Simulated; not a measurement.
# Single-point calculation of In24P23 (part 1 of 2)

In24P23 (defect cell, 47 atoms in the cell), computed with DFT PBE, scalar-relativistic, plane waves, PAW, spin-polarised.

The structure derives from a Materials Project entry.

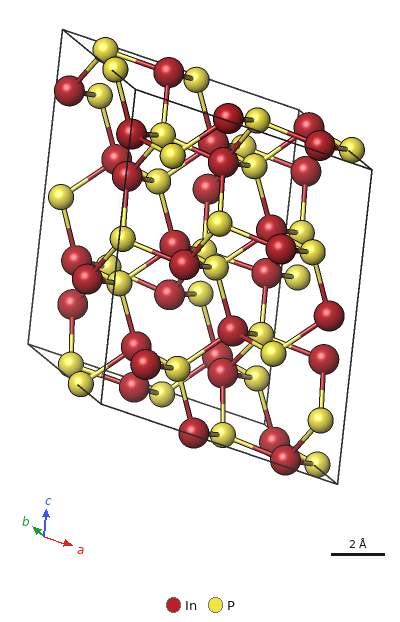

Figure 1. The structure as given in the input (ball-and-stick view of the cell of the calculation, seen slightly off an axis). An atom can appear more than once, as a periodic image. Near neighbours in the periodic cell (some may lie outside the picture): In has 3 P at 2.54 to 2.59 Å; In has 4 P at 2.54 to 2.60 Å; P has 4 In at 2.54 to 2.60 Å.

## The input
```yaml
crystal:
  lattice:
    - [-6.252166, 3.60969, 6.83999]
    - [6.252166, -3.60969, 6.83999]
    - [6.252166, 10.829069, -6.83999]
  atoms:
    - { symbol: In, position: [0.2550219582, 0.4217115317, 0.1667659565] }
    - { symbol: In, position: [0.7525176065, 0.9211679613, 0.1667661466] }
    - { symbol: In, position: [0.5848461464, 0.2471323983, 0.3343341418] }
    - { symbol: In, position: [0.079773937, 0.7503188779, 0.3326507281] }
    - { symbol: In, position: [0.9167523106, 0.0803008457, 0.498730176] }
    - { symbol: In, position: [0.4183709904, 0.5805258558, 0.50083016] }
    - { symbol: In, position: [0.2510371379, 0.9131586848, 0.6668798018] }
    - { symbol: In, position: [0.7507909632, 0.4129786128, 0.6664582628] }
    - { symbol: In, position: [0.5847828741, 0.7483617394, 0.8347484375] }
    - { symbol: In, position: [0.0842532165, 0.2464154973, 0.8326363064] }
    - { symbol: In, position: [0.9137976606, 0.5843161003, 0.0007199041] }
    - { symbol: In, position: [0.417184395, 0.0795621598, -0.0009515661] }
    - { symbol: In, position: [0.167096117, 0.0073767631, 0.1667306204] }
    - { symbol: In, position: [0.6481979402, 0.510340679, 0.166744303] }
    - { symbol: In, position: [0.4955859318, 0.8167591626, 0.3183163578] }
    - { symbol: In, position: [-0.0012839837, 0.3401491448, 0.3318957717] }
    - { symbol: In, position: [0.8336156507, 0.6677190628, 0.5014794611] }
    - { symbol: In, position: [0.3310897376, 0.1625603582, 0.496453616] }
    - { symbol: In, position: [0.1682457654, 0.5023915594, 0.6709205208] }
    - { symbol: In, position: [0.6640214199, -0.001799083, 0.6624495936] }
    - { symbol: In, position: [0.4988510052, 0.3329831778, 0.8319072169] }
    - { symbol: In, position: [0.001314604, 0.8328361416, 0.8369035266] }
    - { symbol: In, position: [0.8334823844, 0.1749360083, 0.0015594834] }
    - { symbol: In, position: [0.3438161608, 0.6653597032, 0.0148524293] }
    - { symbol: P, position: [0.938176452, 0.1090012248, 0.1667312421] }
    - { symbol: P, position: [0.7650168719, 0.4402090351, 0.3311444304] }
    - { symbol: P, position: [0.2704465996, 0.9307198158, 0.3270766468] }
    - { symbol: P, position: [0.1032260991, 0.2723922375, 0.4992440632] }
    - { symbol: P, position: [0.6006325713, 0.7663385497, 0.4928743752] }
    - { symbol: P, position: [0.4362205659, 0.1021749532, 0.6651978409] }
    - { symbol: P, position: [0.9377273987, 0.6036830055, 0.6682087034] }
    - { symbol: P, position: [0.7706866965, 0.9399050147, 0.834155632] }
    - { symbol: P, position: [0.2744628336, 0.440171362, 0.8405359499] }
    - { symbol: P, position: [0.110005785, 0.77039309, 0.0063112577] }
    - { symbol: P, position: [0.6005560313, 0.2758717319, 0.0022864741] }
    - { symbol: P, position: [0.3598266725, 0.1945817815, 0.1666991158] }
    - { symbol: P, position: [0.8476556333, 0.6892662324, 0.1666989229] }
    - { symbol: P, position: [0.6858192651, 0.0167270254, 0.3319858728] }
    - { symbol: P, position: [0.191569589, 0.5259235104, 0.3324949123] }
    - { symbol: P, position: [0.0216279339, 0.8538241398, 0.500644741] }
    - { symbol: P, position: [0.5207822776, 0.3515445264, 0.4999587146] }
    - { symbol: P, position: [0.3560665976, 0.6861805441, 0.6677523968] }
    - { symbol: P, position: [0.8550313708, 0.1852104351, 0.6657153827] }
    - { symbol: P, position: [0.6876827258, 0.5199078835, 0.832725767] }
    - { symbol: P, position: [0.1875400087, 0.0182725784, 0.833392802] }
    - { symbol: P, position: [0.0258380443, 0.3601451622, 0.0010080061] }
    - { symbol: P, position: [0.5206580321, 0.8516066681, 0.0014928781] }
magnetization:
  spin_polarized: true
basis:
  ecutwfc: 420
  fft_grid_basis: typed
kpoints:
  mp_grid: { grid: [1, 1, 1] }
hamiltonian:
  xc: pbe
  pseudopotentials: { kind: paw }
scf:
  occupations: { method: gaussian, width: 0.05 }
  n_extra_bands: 17
output:
  forces: true
  stress: false
  eigenvalues: true
  bader: false
  write_density: false
  volumetric_format: npy
  populations: true
  band_densities:
    - { e_range: [-0.25, 0.25] }
    - { e_range: [-1.2, 0.0] }
    - { e_range: [0.0, 1.2] }
    - { e_range: [-0.03, 0.43] }
    - { e_range: [0.79, 1.16] }
    - { e_range: [-1.28, -1.13] }
    - { e_range: [-2.28, -1.81] }
  dos:
    e_range: [-30, 8]
    de: 0.02
    method: { smearing: { sigma: 0.03, scheme: gaussian } }
    projected: { site_lists: { In: [In], P: [P] } }
checkpoint:
  read: start.run
  write: ck
  compress: false
  write_wavefunctions: false
  write_every: 100000
```

Launched with:
```bash
dft run input.yaml --threads 8 --pin off --max-ram 16384MiB --backend cpu --events-out ev --progress --plain --runs-dir out
```

## Log
```
Warning: checkpoint.read: spin seed differs: saved 0fb5ef3012b0…, current 41879481ceb7…; the loaded state replaces the seed-built initial guess (but the starting_ns of a DFT+U solve that opens without the state's occupation matrices), so the run may converge into the producing seed's basin, or, where the symmetry group that follows from this deck's starting moments and starting_ns does not hold the saved magnetisation, lose that magnetisation at its first build. Where atoms have moved since the state was saved, this difference can also decide whether moments are moved with them. A self-consistent run of this deck without the state starts from its starting moments and, under a DFT+U term, its starting_ns
scf.n_extra_bands = 17 over 214 filled bands (N_el = 427.0): the run solves 231 bands
Engine: dft, aarch64-unknown-linux-gnu
Pseudopotentials: kind: paw
Pseudopotential: In, paw, valence charge 13, recommended cutoff 420 eV (normal), In.paw
Pseudopotential: P, paw, valence charge 5, recommended cutoff 420 eV (normal), P.paw
Functional definition: PBE
  parameter kappa = 0.804
  parameter beta = 0.06672455060314922
  exchange = pbe_x(kappa = kappa, mu = beta*pi^2/3)
  correlation = pbe_c(beta = beta)
Crystal: 47 atoms, lattice volume = 1234.940 Å³
Basis set: ecut = 420 eV, 24159 PW (Γ), exchange–correlation on 144×144×192 points (8 copies of the dense FFT grid, shifted against one another)
Bands: 231, of which v1, the nominal top of the filled ones, is band 214 counted from 1 (213 counted from 0)
Symmetry: 1 space group operations
Space group: P1 (ITA 1), of the structure as read, at distance tolerance 1.1e-4 Å
k-points: 1
Non-local potential: In, projectors of the file, l = 0: 2, l = 1: 2, l = 2: 2, l = 3: 2
Non-local potential: P, projectors of the file, l = 0: 2, l = 1: 2, l = 2: 2
PAW form: soft (Blöchl's): semilocal exchange-correlation on the pseudo side does not see the compensation charge
PAW one-centre angular grid: In, 590 points (default); XC on 64 Gauss nodes
PAW one-centre angular grid: P, 110 points (default); XC on 64 Gauss nodes
Initial density: read from a saved state, or passed on in memory by an earlier SCF of this step, an earlier step, the calling program or the single point that the run made first
Stability of the state it starts from, as read at its close in the collinear treatment: not read negative (Ritz values of 1 − χ₀K, real part plus size of imaginary part, from 0.026 to 0.063, by its mixing steps under no symmetry); its run was given moments
Initial wavefunctions: pseudopotential atomic-orbital guess
Functional: x = pbe(κ = 0.804, μ = 0.2195149727645171), c = pbe(β = 0.06672455060314922)
iter 1 solved again at ethr=3.39e-7 eV; its pass at ethr=3.10e-3 eV (dr2=1.45e-3 eV) is discarded
SCF iter   1: F=—  HF=-151737.577257 eV  |F-HF|=—  |Δ(HF+E_count)|=         —  Δρ=6.06e-7 (↑4.47e-7 ↓6.06e-7)  dr2=3.86e-8  dr2_m=3.68e-10  M=0.006 μB ∫|m|=0.007 μB  β_m=0.30  ethr=3.39e-7  ⟨swp⟩=5.0  Hψ=3686  notcnv=0
eigensolver tolerance schedule: the retry pair's looser diagonalisation over-reported the residual by 37471.69 of it (diagonalisation noise at an unbounded share of the residual, at the tolerance the schedule requests for it); recorded, not acted on — ethr = c·dr2/N_el stays at c = 1.0e-1
preconditioner: auto → Resta (q_TF=auto, 2.286 Å⁻¹)  ε∞=4.3  [insulator: Δε(μ)=1.164 eV  Ē_g=12.046 eV  σ=0.050 eV  W_gap=0.50  n_scr=260 (ndim 8)  ℏωp=21.8 eV  f_vac=0.029  D(μ)=23.70/eV (n_scr^D=118)  ε∞_Penn≈4.3]
spin=Collinear: Resta preconditioning applied to the charge; magnetization (m = ρ↑ − ρ↓) channel mixes plain (no charge-response kernel on spin).
SCF iter   2: F=—  HF=-151737.577824 eV  |F-HF|=—  |Δ(HF+E_count)|=   5.67e-4  Δρ=3.06e-7 (↑3.06e-7 ↓1.93e-7)  dr2=5.85e-9  dr2_m=3.70e-10  M=0.006 μB ∫|m|=0.007 μB  β_m=0.27  ethr=9.04e-12  ⟨swp⟩=11.0  Hψ=2794  notcnv=0
SCF iter   3: F=-151737.577824 eV  HF=-151737.577824 eV  |F-HF|=2.91e-10  |Δ(HF+E_count)|=  1.46e-10  Δρ=2.41e-7 (↑2.41e-7 ↓1.92e-7)  dr2=1.68e-9  dr2_m=3.64e-10  M=0.006 μB ∫|m|=0.007 μB  ethr=1.37e-12  ⟨swp⟩=2.0  Hψ=1220  notcnv=0
SCF 1 converged in 3 iterations: F = -151737.577824 eV  dr2 = 1.68e-9
  greatest PAW one-centre occupation: 0.982 electrons in one spin orbital (limit 2), on the In atom at site 13 (counted from 0), in its partial waves of l = 2
NSCF: frozen V_eff on 1 k-points
SCF converged after 3 iterations
Magnetization: 0.0057 μB (213.5028 up, 213.4972 down)
Absolute magnetization: 0.0068 μB (∫|ρ↑−ρ↓|, with the PAW one-centre terms)
Spin contamination: 0.0000 ħ² per cell (⟨S²⟩ above its minimum at these occupations)
Per-site moments (μB) at R_I (Å): [(0.000374822756599509, 1.046958128245776), (4.6912420028581964e-5, 1.0475116839439091), (3.849015840407297e-5, 1.0500363969018476), (4.461397544670136e-5, 1.0499160022930645), (6.421284451295046e-5, 1.0465441734791885), (2.7136208999660856e-5, 1.0486872980953164), (3.616822187839864e-5, 1.0476978036991744), (3.622352264844196e-5, 1.0476639580949874), (6.426802133612213e-5, 1.0465681923157732), (2.715261216136679e-5, 1.0487068776874673), (4.459471896180232e-5, 1.049894001763098), (3.857975376675758e-5, 1.0500321355447366), (6.774189720312867e-5, 1.047836248877697), (4.60185086374257e-6, 1.0673899655295906), (6.526286679824569e-5, 1.0651143127401528), (3.357866659713427e-5, 1.0542054425647067), (1.1368704298588881e-5, 1.0502615312044614), (1.190815260137543e-6, 1.0587016331742942), (4.215698604794586e-7, 1.0507205526433125), (4.170477920417885e-7, 1.0506827607935294), (1.137388381819016e-5, 1.0502602513381765), (1.1863314601577124e-6, 1.0587053329380471), (3.35897335404015e-5, 1.0541595036609361), (6.482246520798201e-5, 1.0647489793816483), (8.430925693044596e-6, 1.047836248877697), (2.012891971697176e-5, 1.0591571787162901), (3.102552713378201e-5, 1.0552780830539044), (4.353926607599593e-6, 1.0619614035181566), (2.1556243942462536e-6, 1.0502615312044614), (6.346140634977772e-6, 1.0506827607935294), (6.353658167081689e-6, 1.0507205526433125), (4.321529429888946e-6, 1.0619519904356218), (2.1251050069683627e-6, 1.0502602513381765), (3.095303587908133e-5, 1.0554042243482287), (2.0071755814055546e-5, 1.05923163393828), (0.000261807564505026, 1.046958128245776), (0.00010812580262180052, 1.0475116839439091), (0.0001536639985043512, 1.0500363969018476), (0.0001821927571091753, 1.0502407647929792), (9.232640273355683e-5, 1.0465441734791885), (4.645705503558e-5, 1.0486872980953164), (6.503920355224301e-5, 1.0476978036991744), (6.504792444053598e-5, 1.0476639580949874), (9.230845071626434e-5, 1.0465681923157732), (4.649729443494684e-5, 1.0487068776874673), (0.00018203436597000931, 1.0502776321599578), (0.00015295848172850677, 1.0500321355447366)]
Free energy (F): -151737.577824 eV
Harris-Foulkes:  -151737.577824 eV  (|F-HF|=2.91e-10)
Internal energy: -151737.548197 eV  (E = F + TS)
E sigma→0 (E₀):  -151737.563010 eV
Entropy (-TS):   -0.029627 eV (-0.630 meV/atom)
Fermi energy:    7.540856 eV
--- Per-component energies (eV) ---
  E_band       = -1418.715387
  E_kinetic    = 7430.027769
  E_local      = -33984.402962  (includes V_loc(G=0)·N_el)
  E_nonlocal   = 9597.664981
  E_hartree    = 13389.719431
  E_xc         = -6567.522050
  E_vxc        = -3763.037031  (∫ρ·V_xc dr)
  E_paw        = -112828.903464  (= ΣΔE_a)
  E_vpaw       = -7478.405693  (= ΣTr[D̂ρ^β])
  E_aug_tail   = 0.000693  (compensation charges beyond the density's cutoff)
  E_ewald      = -28774.132594
  E_smearing   = -0.029627  (= −TS)
  E_closure    = -0.000000  (closes the sum)
  Σ components = -151737.577824   (vs F -151737.577824, Δ=0.00e0)
```

The run behind this (47 atoms in its input, 3 SCF iterations) took 22 s on 8 threads of Arm Neoverse V1, with a peak memory of 2.8 GiB. The host was shared, and the program was a development build.
